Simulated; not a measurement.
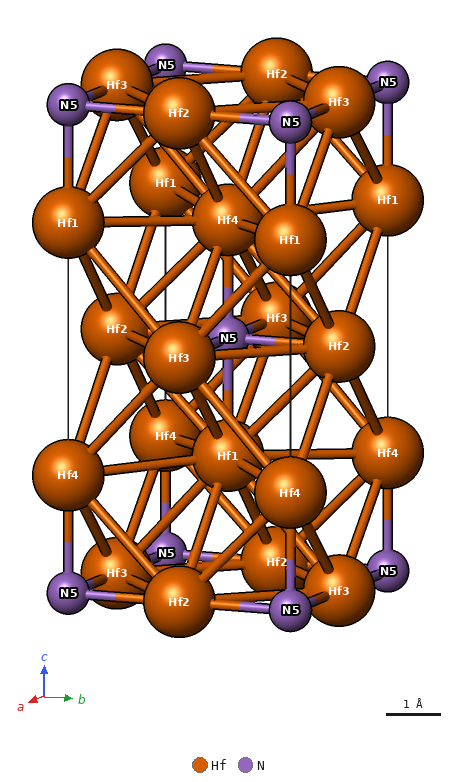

Fig. 1: The starting structure (ball-and-stick view of the cell 2 times as large as that of the calculation, set on its symmetry axes, seen slightly off an axis; atoms are numbered from 1 in the order of the input). An atom can appear more than once, as a periodic image. Near neighbours in the periodic cell (some may lie outside the picture): Hf has 12 Hf at 3.16 to 3.27 Å and 1 N at 2.22 Å; Hf has 12 Hf at 3.16 to 3.27 Å and 2 N at 2.25 Å; N has 6 Hf at 2.22 to 2.25 Å.

## Run report: Hf4N, geometry relaxation (part 1 of 2)

The run: geometry relaxation of Hf4N (5 atoms in the cell). Method and program: DFT PBE, scalar-relativistic, plane waves, PAW, no spin polarisation.

The structure was made by a generator, so it may or may not be a known phase. Figures and captions count atoms from 1; the log counts them from 0 in places.

### The input
```yaml
crystal:
  lattice:
    - [-2.2466700023, 2.2466700023, 4.5995174179]
    - [2.2466700023, -2.2466700023, 4.5995174179]
    - [2.2466700023, 2.2466700023, -4.5995174179]
  atoms:
    - { symbol: Hf, position: [0.7586894992, 0.7586894992, 0.0] }
    - { symbol: Hf, position: [0.5, 0.0, 0.5] }
    - { symbol: Hf, position: [0.0, 0.5, 0.5] }
    - { symbol: Hf, position: [0.2413105008, 0.2413105008, 0.0] }
    - { symbol: "N", position: [0.0, 0.0, 0.0] }
basis:
  ecutwfc: 420
kpoints:
  mp_grid: { grid: [12, 12, 12] }
hamiltonian:
  xc: pbe
scf:
  occupations: { method: fermi_dirac, width: 0.15 }
output:
  forces: true
  stress: true
  eigenvalues: true
relax:
  adjacent_minimum: "off"
  f_tol: 0.001
  max_steps: 60
  cell: { stress_tol: 0.01 }
```

Launch command:
```bash
dft run input.yaml --threads 1 --pin off --max-ram 2560MiB --backend cpu --events-out ev --progress --plain --runs-dir out
```

### The program's output
```
band count auto-derived: 67 (N_el = 109.0; filled up to band 55; 66 by the electrons, moments and atoms)
Engine: dft, x86_64-unknown-linux-gnu
Pseudopotentials: kind: paw
Pseudopotential: Hf, paw, valence charge 26, recommended cutoff 420 eV (normal), Hf.paw
Pseudopotential: N, paw, valence charge 5, recommended cutoff 420 eV (normal), N.paw
Functional definition: PBE
  parameter kappa = 0.804
  parameter beta = 0.06672455060314922
  exchange = pbe_x(kappa = kappa, mu = beta*pi^2/3)
  correlation = pbe_c(beta = beta)
Crystal: 5 atoms, lattice volume = 92.865 Å³
Basis set: ecut = 420 eV, 1831 PW (Γ), exchange–correlation on 80×80×80 points (8 copies of the dense FFT grid, shifted against one another)
Bands: 67, of which v1, the nominal top of the filled ones, is band 55 counted from 1 (54 counted from 0)
Symmetry: 16 space group operations
Space group: I4/mmm (ITA 139), of the structure as read, at distance tolerance 4.5e-5 Å
k-points: 163 of 1728
Non-local potential: Hf, projectors of the file, l = 0: 3, l = 1: 2, l = 2: 2, l = 3: 3
Non-local potential: N, projectors of the file, l = 0: 2, l = 1: 2, l = 2: 1
PAW form: soft (Blöchl's): semilocal exchange-correlation on the pseudo side does not see the compensation charge
PAW one-centre angular grid: Hf, 590 points (default); XC on 64 Gauss nodes
PAW one-centre angular grid: N, 110 points (default); XC on 64 Gauss nodes
Initial density: superposition of atomic densities (neutral atoms: chi_scale 0, normalization atom), corrected by the library's trained network
Initial wavefunctions: pseudopotential atomic-orbital guess
Functional: x = pbe(κ = 0.804, μ = 0.2195149727645171), c = pbe(β = 0.06672455060314922)
SCF iter   1: F=—  HF=-63273.119253 eV  |F-HF|=—  |Δ(HF+E_count)|=         —  Δρ=7.43e-3  dr2=9.08e-2  ethr=1.77e-3  ⟨swp⟩=4.5  Hψ=31725  notcnv=0
preconditioner: auto → Kerker (q_TF=auto, 2.802 Å⁻¹)  [metal: Δε(μ)=0.004 eV  Ē_g=17.757 eV  σ=0.150 eV  W_gap=0.01  n_scr=36 (ndim 8)  ℏωp=38.7 eV  f_vac=0.000  D(μ)=3.68/eV (n_scr^D=30)]
SCF iter   2: F=—  HF=-63273.105814 eV  |F-HF|=—  |Δ(HF+E_count)|=   1.34e-2  Δρ=3.48e-3  dr2=1.91e-2  ethr=8.33e-5  ⟨swp⟩=2.0  Hψ=13894  notcnv=0  defer=1
SCF iter   3: F=—  HF=-63273.102726 eV  |F-HF|=—  |Δ(HF+E_count)|=   3.09e-3  Δρ=1.47e-3  dr2=4.00e-3  ethr=1.75e-5  ⟨swp⟩=2.3  Hψ=13832  notcnv=0  defer=1
SCF iter   4: F=—  HF=-63273.101996 eV  |F-HF|=—  |Δ(HF+E_count)|=   7.30e-4  Δρ=6.83e-4  dr2=8.71e-4  ethr=3.67e-6  ⟨swp⟩=2.0  Hψ=17005  notcnv=0  defer=1
SCF iter   5: F=—  HF=-63273.101698 eV  |F-HF|=—  |Δ(HF+E_count)|=   2.98e-4  Δρ=3.15e-4  dr2=1.62e-4  ethr=7.99e-7  ⟨swp⟩=2.0  Hψ=16872  notcnv=0  defer=1
SCF iter   6: F=—  HF=-63273.101646 eV  |F-HF|=—  |Δ(HF+E_count)|=   5.22e-5  Δρ=8.37e-5  dr2=7.69e-6  ethr=1.48e-7  ⟨swp⟩=2.0  Hψ=16965  notcnv=0  defer=1
SCF iter   7: F=—  HF=-63273.101657 eV  |F-HF|=—  |Δ(HF+E_count)|=   1.05e-5  Δρ=2.79e-5  dr2=7.82e-7  ethr=7.06e-9  ⟨swp⟩=2.0  Hψ=19767  notcnv=0  defer=1
SCF iter   8: F=—  HF=-63273.101657 eV  |F-HF|=—  |Δ(HF+E_count)|=   2.48e-7  Δρ=1.79e-5  dr2=2.32e-7  ethr=7.18e-10  ⟨swp⟩=3.0  Hψ=21769  notcnv=0  defer=1
SCF iter   9: F=-63273.101656 eV  HF=-63273.101656 eV  |F-HF|=2.54e-8  |Δ(HF+E_count)|=   5.11e-7  Δρ=5.92e-6  dr2=3.13e-8  ethr=9.17e-11  ⟨swp⟩=8.6  Hψ=52241  notcnv=0
the search or the solves at the SCF's close seem to have found levels that the self-consistency loop had missed (the run counts 1). By its estimate they hold under 1e-12 electrons; where the run keeps them, the occupations were computed again with them
SCF 1 converged in 9 iterations: F = -63273.101656 eV  dr2 = 3.13e-8
  greatest PAW one-centre occupation: 0.998 electrons in one spin orbital (limit 2), on the Hf atom at site 3 (counted from 0), in its partial waves of l = 0
relax step   1: F+E_penalty+E_count = -63273.10165599 eV  Δ(F+E_penalty+E_count) = +0.000e0 eV  max|allowed force component| = 2.208e-3 eV/Å  Δτ_max = 0.0000 Å  P = +0.203 GPa  Ω = 92.865 Å³  (9 SCF iters, dr2 threshold 1.00e-7 eV, accepted)
Crystal: 5 atoms, lattice volume = 93.628 Å³
Basis set: ecut = 420 eV, 1847 PW (Γ), exchange–correlation on 80×80×80 points (8 copies of the dense FFT grid, shifted against one another)
Initial density: handed on by an earlier stage of this run
Initial wavefunctions: those handed on with the density
iter 1 solved again at ethr=8.53e-7 eV; its pass at ethr=3.10e-3 eV (dr2=9.29e-4 eV) is discarded
SCF iter   1: F=—  HF=-63273.098490 eV  |F-HF|=—  |Δ(HF+E_count)|=         —  Δρ=1.27e-3  dr2=9.35e-4  ethr=8.53e-7  ⟨swp⟩=2.0  Hψ=46445  notcnv=0
preconditioner: auto → Kerker (q_TF=auto, 2.798 Å⁻¹)  [metal: Δε(μ)=0.007 eV  Ē_g=17.748 eV  σ=0.150 eV  W_gap=0.01  n_scr=36 (ndim 8)  ℏωp=38.6 eV  f_vac=0.000  D(μ)=3.74/eV (n_scr^D=30)]
SCF iter   2: F=—  HF=-63273.098339 eV  |F-HF|=—  |Δ(HF+E_count)|=   1.51e-4  Δρ=6.66e-4  dr2=2.90e-4  ethr=8.53e-7  ⟨swp⟩=1.9  Hψ=11230  notcnv=0
SCF iter   3: F=—  HF=-63273.098306 eV  |F-HF|=—  |Δ(HF+E_count)|=   3.30e-5  Δρ=1.74e-4  dr2=5.00e-5  ethr=2.66e-7  ⟨swp⟩=2.0  Hψ=14797  notcnv=0
SCF iter   4: F=—  HF=-63273.098292 eV  |F-HF|=—  |Δ(HF+E_count)|=   1.39e-5  Δρ=1.01e-4  dr2=1.48e-5  ethr=4.59e-8  ⟨swp⟩=2.0  Hψ=19519  notcnv=0
SCF iter   5: F=—  HF=-63273.098288 eV  |F-HF|=—  |Δ(HF+E_count)|=   3.94e-6  Δρ=4.74e-5  dr2=1.81e-6  ethr=1.35e-8  ⟨swp⟩=2.0  Hψ=14383  notcnv=0
SCF iter   6: F=—  HF=-63273.098288 eV  |F-HF|=—  |Δ(HF+E_count)|=   4.50e-7  Δρ=1.35e-5  dr2=1.62e-7  ethr=1.90e-10  ⟨swp⟩=3.6  Hψ=51497  notcnv=0
SCF iter   7: F=-63273.098288 eV  HF=-63273.098288 eV  |F-HF|=1.27e-8  |Δ(HF+E_count)|=   1.11e-8  Δρ=4.18e-6  dr2=1.74e-8  ethr=1.49e-10  ⟨swp⟩=4.5  Hψ=39102  notcnv=0
SCF 2 converged in 7 iterations: F = -63273.098288 eV  dr2 = 1.74e-8
  greatest PAW one-centre occupation: 0.998 electrons in one spin orbital (limit 2), on the Hf atom at site 2 (counted from 0), in its partial waves of l = 0
relax step   2: F+E_penalty+E_count = -63273.09828787 eV  Δ(F+E_penalty+E_count) = +3.368e-3 eV  max|allowed force component| = 1.094e-1 eV/Å  Δτ_max = 0.0139 Å  P = -0.741 GPa  Ω = 93.628 Å³  energy of the carried Pulay correction = -7.226e-4 eV  (7 SCF iters, dr2 threshold 2.07e-7 eV, rejected (line search))
Crystal: 5 atoms, lattice volume = 92.997 Å³
iter 1 solved again at ethr=6.24e-7 eV; its pass at ethr=3.10e-3 eV (dr2=6.80e-4 eV) is discarded
SCF iter   1: F=—  HF=-63273.101786 eV  |F-HF|=—  |Δ(HF+E_count)|=         —  Δρ=1.08e-3  dr2=6.57e-4  ethr=6.24e-7  ⟨swp⟩=2.0  Hψ=46324  notcnv=0
preconditioner: auto → Kerker (q_TF=auto, 2.801 Å⁻¹)  [metal: Δε(μ)=0.004 eV  Ē_g=17.741 eV  σ=0.150 eV  W_gap=0.01  n_scr=36 (ndim 8)  ℏωp=38.7 eV  f_vac=0.000  D(μ)=3.71/eV (n_scr^D=30)]
SCF iter   2: F=—  HF=-63273.101678 eV  |F-HF|=—  |Δ(HF+E_count)|=   1.08e-4  Δρ=5.60e-4  dr2=2.00e-4  ethr=6.02e-7  ⟨swp⟩=2.0  Hψ=11293  notcnv=0
SCF iter   3: F=—  HF=-63273.101652 eV  |F-HF|=—  |Δ(HF+E_count)|=   2.62e-5  Δρ=1.53e-4  dr2=3.67e-5  ethr=1.83e-7  ⟨swp⟩=2.0  Hψ=14409  notcnv=0
SCF iter   4: F=—  HF=-63273.101649 eV  |F-HF|=—  |Δ(HF+E_count)|=   3.24e-6  Δρ=8.36e-5  dr2=1.04e-5  ethr=3.37e-8  ⟨swp⟩=2.0  Hψ=19514  notcnv=0
SCF iter   5: F=—  HF=-63273.101644 eV  |F-HF|=—  |Δ(HF+E_count)|=   4.45e-6  Δρ=4.14e-5  dr2=1.33e-6  ethr=9.55e-9  ⟨swp⟩=2.5  Hψ=15848  notcnv=0
SCF iter   6: F=—  HF=-63273.101645 eV  |F-HF|=—  |Δ(HF+E_count)|=   9.45e-7  Δρ=1.09e-5  dr2=1.08e-7  ethr=1.22e-9  ⟨swp⟩=2.0  Hψ=19496  notcnv=0
SCF iter   7: F=—  HF=-63273.101645 eV  |F-HF|=—  |Δ(HF+E_count)|=   4.72e-9  Δρ=3.89e-6  dr2=1.45e-8  ethr=9.90e-11  ⟨swp⟩=2.0  Hψ=19377  notcnv=0
SCF iter   8: F=—  HF=-63273.101645 eV  |F-HF|=—  |Δ(HF+E_count)|=   6.11e-9  Δρ=2.61e-6  dr2=6.79e-9  ethr=1.33e-11  ⟨swp⟩=3.0  Hψ=21354  notcnv=0
SCF iter   9: F=—  HF=-63273.101645 eV  |F-HF|=—  |Δ(HF+E_count)|=   5.68e-9  Δρ=1.09e-6  dr2=1.01e-9  ethr=6.23e-12  ⟨swp⟩=2.0  Hψ=19774  notcnv=0
SCF iter  10: F=—  HF=-63273.101645 eV  |F-HF|=—  |Δ(HF+E_count)|=   1.15e-9  Δρ=3.44e-7  dr2=1.00e-10  ethr=1.00e-12  ⟨swp⟩=2.0  Hψ=19856  notcnv=0
SCF iter  11: F=—  HF=-63273.101645 eV  |F-HF|=—  |Δ(HF+E_count)|=  2.91e-11  Δρ=7.46e-8  dr2=4.66e-12  ethr=1.00e-12  ⟨swp⟩=2.0  Hψ=15502  notcnv=0
SCF iter  12: F=-63273.101645 eV  HF=-63273.101645 eV  |F-HF|=2.18e-11  |Δ(HF+E_count)|=    0.00e0  Δρ=1.60e-8  dr2=1.61e-13  ethr=1.00e-12  ⟨swp⟩=5.8  Hψ=51186  notcnv=0
SCF 3 converged in 12 iterations: F = -63273.101645 eV  dr2 = 1.61e-13
relax step   3: F+E_penalty+E_count = -63273.10164526 eV  Δ(F+E_penalty+E_count) = +1.074e-5 eV  max|allowed force component| = 1.320e-2 eV/Å  Δτ_max = 0.0021 Å  P = +0.031 GPa  Ω = 92.997 Å³  energy of the carried Pulay correction = -1.255e-4 eV  (12 SCF iters, accepted)
Crystal: 5 atoms, lattice volume = 93.027 Å³
iter 1 solved again at ethr=1.09e-8 eV; its pass at ethr=3.10e-3 eV (dr2=1.19e-5 eV) is discarded
SCF iter   1: F=—  HF=-63273.101624 eV  |F-HF|=—  |Δ(HF+E_count)|=         —  Δρ=1.20e-4  dr2=1.16e-5  ethr=1.09e-8  ⟨swp⟩=2.0  Hψ=44212  notcnv=0
preconditioner: auto → Kerker (q_TF=auto, 2.801 Å⁻¹)  [metal: Δε(μ)=0.004 eV  Ē_g=17.746 eV  σ=0.150 eV  W_gap=0.01  n_scr=36 (ndim 8)  ℏωp=38.7 eV  f_vac=0.000  D(μ)=3.71/eV (n_scr^D=30)]
SCF iter   2: F=—  HF=-63273.101630 eV  |F-HF|=—  |Δ(HF+E_count)|=   5.68e-6  Δρ=5.17e-5  dr2=1.89e-6  ethr=1.07e-8  ⟨swp⟩=2.0  Hψ=16699  notcnv=0
SCF iter   3: F=—  HF=-63273.101629 eV  |F-HF|=—  |Δ(HF+E_count)|=   4.64e-7  Δρ=1.81e-5  dr2=4.25e-7  ethr=1.73e-9  ⟨swp⟩=2.9  Hψ=19430  notcnv=0
SCF iter   4: F=—  HF=-63273.101629 eV  |F-HF|=—  |Δ(HF+E_count)|=   9.28e-8  Δρ=6.80e-6  dr2=8.27e-8  ethr=3.90e-10  ⟨swp⟩=2.0  Hψ=18181  notcnv=0
SCF iter   5: F=-63273.101629 eV  HF=-63273.101629 eV  |F-HF|=1.68e-8  |Δ(HF+E_count)|=   2.99e-8  Δρ=3.60e-6  dr2=1.81e-8  ethr=2.10e-11  ⟨swp⟩=5.7  Hψ=46064  notcnv=0
SCF 4 converged in 5 iterations: F = -63273.101629 eV  dr2 = 1.81e-8
relax step   4: F+E_penalty+E_count = -63273.10162910 eV  Δ(F+E_penalty+E_count) = +1.615e-5 eV  max|allowed force component| = 3.243e-3 eV/Å  Δτ_max = 0.0009 Å  P = -0.034 GPa  Ω = 93.027 Å³  energy of the carried Pulay correction = -1.541e-4 eV  (5 SCF iters, dr2 threshold 2.29e-8 eV, accepted)
Crystal: 5 atoms, lattice volume = 93.017 Å³
iter 1 solved again at ethr=9.55e-10 eV; its pass at ethr=3.10e-3 eV (dr2=1.04e-6 eV) is discarded
SCF iter   1: F=—  HF=-63273.101635 eV  |F-HF|=—  |Δ(HF+E_count)|=         —  Δρ=3.53e-5  dr2=9.86e-7  ethr=9.55e-10  ⟨swp⟩=2.5  Hψ=44670  notcnv=0
SCF iter   2: F=—  HF=-63273.101643 eV  |F-HF|=—  |Δ(HF+E_count)|=   7.99e-6  Δρ=1.43e-5  dr2=1.37e-7  ethr=9.05e-10  ⟨swp⟩=2.0  Hψ=16757  notcnv=0
SCF iter   3: F=—  HF=-63273.101643 eV  |F-HF|=—  |Δ(HF+E_count)|=   2.07e-8  Δρ=5.30e-6  dr2=2.73e-8  ethr=1.26e-10  ⟨swp⟩=2.0  Hψ=13445  notcnv=0
SCF iter   4: F=-63273.101643 eV  HF=-63273.101643 eV  |F-HF|=4.12e-9  |Δ(HF+E_count)|=   2.65e-9  Δρ=1.64e-6  dr2=3.18e-9  ethr=4.80e-12  ⟨swp⟩=3.6  Hψ=50108  notcnv=0
SCF 5 converged in 4 iterations: F = -63273.101643 eV  dr2 = 3.18e-9
relax step   5: F+E_penalty+E_count = -63273.10164316 eV  Δ(F+E_penalty+E_count) = -1.406e-5 eV  max|allowed force component| = 2.109e-4 eV/Å  Δτ_max = 0.0003 Å  P = -0.012 GPa  Ω = 93.017 Å³  energy of the carried Pulay correction = -1.442e-4 eV  (4 SCF iters, dr2 threshold 5.23e-9 eV, accepted)
Crystal: 5 atoms, lattice volume = 93.010 Å³
iter 1 solved again at ethr=5.02e-10 eV; its pass at ethr=3.10e-3 eV (dr2=5.47e-7 eV) is discarded
SCF iter   1: F=—  HF=-63273.101643 eV  |F-HF|=—  |Δ(HF+E_count)|=         —  Δρ=2.79e-5  dr2=5.74e-7  ethr=5.02e-10  ⟨swp⟩=2.1  Hψ=45170  notcnv=0
SCF iter   2: F=—  HF=-63273.101651 eV  |F-HF|=—  |Δ(HF+E_count)|=   8.15e-6  Δρ=1.48e-5  dr2=1.62e-7  ethr=5.02e-10  ⟨swp⟩=2.0  Hψ=16557  notcnv=0
SCF iter   3: F=—  HF=-63273.101651 eV  |F-HF|=—  |Δ(HF+E_count)|=   2.92e-8  Δρ=4.62e-6  dr2=2.65e-8  ethr=1.48e-10  ⟨swp⟩=2.0  Hψ=16642  notcnv=0
SCF iter   4: F=—  HF=-63273.101651 eV  |F-HF|=—  |Δ(HF+E_count)|=   4.86e-9  Δρ=1.42e-6  dr2=1.80e-9  ethr=2.43e-11  ⟨swp⟩=2.0  Hψ=17115  notcnv=0
SCF iter   5: F=-63273.101651 eV  HF=-63273.101651 eV  |F-HF|=1.34e-9  |Δ(HF+E_count)|=  2.18e-10  Δρ=7.15e-7  dr2=6.39e-10  ethr=1.18e-12  ⟨swp⟩=5.5  Hψ=46824  notcnv=0
SCF 6 converged in 5 iterations: F = -63273.101651 eV  dr2 = 6.39e-10
relax step   6: F+E_penalty+E_count = -63273.10165096 eV  Δ(F+E_penalty+E_count) = -7.798e-6 eV  max|allowed force component| = 8.793e-4 eV/Å  Δτ_max = 0.0002 Å  P = +0.000 GPa  Ω = 93.010 Å³  energy of the carried Pulay correction = -1.382e-4 eV  (5 SCF iters, dr2 threshold 1.29e-9 eV, accepted)
Initial wavefunctions: pseudopotential atomic-orbital guess (no wavefunctions were taken with the density)
iter 1 solved again at ethr=1.58e-8 eV; its pass at ethr=3.10e-3 eV (dr2=1.72e-5 eV) is discarded
SCF iter   1: F=—  HF=-63273.101789 eV  |F-HF|=—  |Δ(HF+E_count)|=         —  Δρ=6.07e-6  dr2=5.57e-9  ethr=1.58e-8  ⟨swp⟩=4.1  Hψ=68773  notcnv=0
SCF iter   2: F=—  HF=-63273.101794 eV  |F-HF|=—  |Δ(HF+E_count)|=   4.99e-6  Δρ=3.32e-6  dr2=2.30e-9  ethr=5.11e-12  ⟨swp⟩=4.0  Hψ=30482  notcnv=0
SCF iter   3: F=—  HF=-63273.101794 eV  |F-HF|=—  |Δ(HF+E_count)|=   1.78e-9  Δρ=1.94e-6  dr2=6.80e-10  ethr=2.11e-12  ⟨swp⟩=2.0  Hψ=17470  notcnv=0
SCF iter   4: F=—  HF=-63273.101794 eV  |F-HF|=—  |Δ(HF+E_count)|=   1.05e-9  Δρ=6.27e-7  dr2=1.10e-10  ethr=1.00e-12  ⟨swp⟩=2.0  Hψ=17069  notcnv=0
SCF iter   5: F=—  HF=-63273.101794 eV  |F-HF|=—  |Δ(HF+E_count)|=  8.73e-11  Δρ=1.24e-7  dr2=1.58e-11  ethr=1.00e-12  ⟨swp⟩=1.0  Hψ=10921  notcnv=0
SCF iter   6: F=—  HF=-63273.101794 eV  |F-HF|=—  |Δ(HF+E_count)|=  7.28e-12  Δρ=5.98e-8  dr2=3.97e-12  ethr=1.00e-12  ⟨swp⟩=1.0  Hψ=10921  notcnv=0
SCF iter   7: F=-63273.101794 eV  HF=-63273.101794 eV  |F-HF|=7.28e-12  |Δ(HF+E_count)|=  1.46e-11  Δρ=2.58e-8  dr2=6.27e-13  ethr=1.00e-12  ⟨swp⟩=6.5  Hψ=55272  notcnv=0
SCF 7 converged in 7 iterations: F = -63273.101794 eV  dr2 = 6.27e-13
relax step   7: F+E_penalty+E_count = -63273.10179363 eV  Δ(F+E_penalty+E_count) = -1.427e-4 eV  max|allowed force component| = 7.858e-4 eV/Å  Δτ_max = 0.0000 Å  P = +0.002 GPa  Ω = 93.010 Å³  stress off target by 1.15e-2 GPa  SCF on the basis re-selected at this cell (its energy is not comparable with the rows above)  (7 SCF iters)
basis re-selected at this cell: Δ(F+E_penalty+E_count) = -1.427e-4 eV, ΔP = +0.002 GPa vs the last step (what re-selecting the basis moved, of the pressure what is left beyond the Pulay correction that the steps carried, after the strain that the cell walked since its last selection, with what the two solves' SCF thresholds leave and, on support functions, any second-order correction that the steps lacked; it is no measure of the basis error at this ecutwfc). This SCF's stress stands 1.15e-2 GPa from its target on what of the cell is left free (relax.cell.stress_tol is 1.00e-2 GPa) and its largest allowed force component is 7.86e-4 eV/Å (relax.f_tol is 1.00e-3 eV/Å): not within both, so this SCF does not close the relaxation
Crystal: 5 atoms, lattice volume = 93.012 Å³
iter 1 solved again at ethr=5.40e-11 eV; its pass at ethr=3.10e-3 eV (dr2=5.89e-8 eV) is discarded
SCF iter   1: F=—  HF=-63273.101784 eV  |F-HF|=—  |Δ(HF+E_count)|=         —  Δρ=1.28e-5  dr2=7.81e-8  ethr=5.40e-11  ⟨swp⟩=2.9  Hψ=45516  notcnv=0
SCF iter   2: F=—  HF=-63273.101792 eV  |F-HF|=—  |Δ(HF+E_count)|=   8.28e-6  Δρ=7.57e-6  dr2=3.23e-8  ethr=5.40e-11  ⟨swp⟩=2.0  Hψ=18030  notcnv=0
SCF iter   3: F=—  HF=-63273.101792 eV  |F-HF|=—  |Δ(HF+E_count)|=   7.61e-9  Δρ=1.13e-6  dr2=1.02e-9  ethr=2.96e-11  ⟨swp⟩=2.0  Hψ=17064  notcnv=0
SCF iter   4: F=—  HF=-63273.101792 eV  |F-HF|=—  |Δ(HF+E_count)|=  1.60e-10  Δρ=6.09e-7  dr2=3.08e-10  ethr=1.00e-12  ⟨swp⟩=5.8  Hψ=49464  notcnv=0
SCF iter   5: F=-63273.101792 eV  HF=-63273.101792 eV  |F-HF|=5.82e-11  |Δ(HF+E_count)|=  1.75e-10  Δρ=2.65e-7  dr2=7.54e-11  ethr=1.00e-12  ⟨swp⟩=5.1  Hψ=42184  notcnv=0
SCF 8 converged in 5 iterations: F = -63273.101792 eV  dr2 = 7.54e-11
```

The PBE cell relaxation behind this (5 atoms in its input) took 4.1 min of wall time on one thread of Intel Xeon 6985P-C (Granite Rapids), with a peak memory of 0.97 GiB. The host was shared, and the program was a development build.
